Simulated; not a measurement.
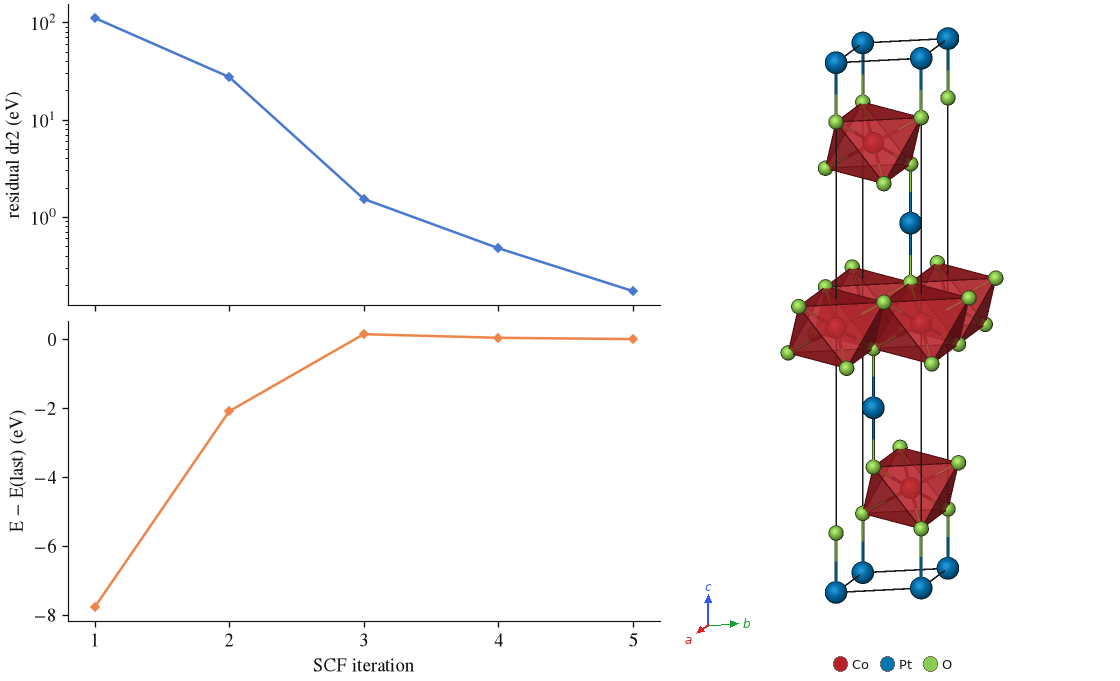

Beside the plot: the structure in its conventional cell.

The plot shows the SCF iterations of a calculation: density residual dr2, Harris–Foulkes energy less its last value.

CoPtO$_{2}$ (8 atoms in the cell), run with an electronic-structure code.

```
crystal:
  lattice:
    - [-1.4288596881, 2.4748575767, 0.0]
    - [-4.2865790643, -2.4748575767, 0.0]
    - [1.4288596881, 0.8249525256, 5.9666182594]
  atoms:
    - { symbol: Co, position: [0.5, 0.0, 0.5] }
    - { symbol: Co, position: [0.0, 0.5, 0.5] }
    - { symbol: Pt, position: [0.5, 0.5, 0.0] }
    - { symbol: Pt, position: [1.0, 0.0, 0.0] }
    - { symbol: O, position: [0.5, 0.3880260228, 0.6640780684] }
    - { symbol: O, position: [0.0, 0.8880260228, 0.6640780684] }
    - { symbol: O, position: [0.5, 0.6119739772, 0.3359219316] }
    - { symbol: O, position: [0.0, 0.1119739772, 0.3359219316] }
basis:
  ecutwfc: 420
kpoints:
  mp_grid: { grid: [12, 8, 6] }
hamiltonian:
  xc: pbe
  hubbard: { sites: [{ species: Pt, l: d, u_eff: 3.0 }], double_counting: fll }
  pseudopotentials: { kind: paw_fr }
scf:
  occupations: { method: gaussian, width: 0.15 }
output:
  forces: true
  eigenvalues: true
  stress: true
magnetization:
  noncollinear: true
  spin_orbit: true
```

Launched with:
```bash
dft run input.yaml --threads 2 --pin off --max-ram 5120MiB --backend cpu --events-out ev --progress --plain --runs-dir out
```

Did the calculation converge?

It was still iterating, at step 5, when the time limit ended it. The residual is still falling at the last step (down to 0.17).

Cost: the run behind this (8 atoms in its input) was stopped at its time limit after 4.5 min of wall time on 2 threads of Arm Neoverse V1, with a peak memory of 3.8 GiB. The host was shared, and the program was a development build.
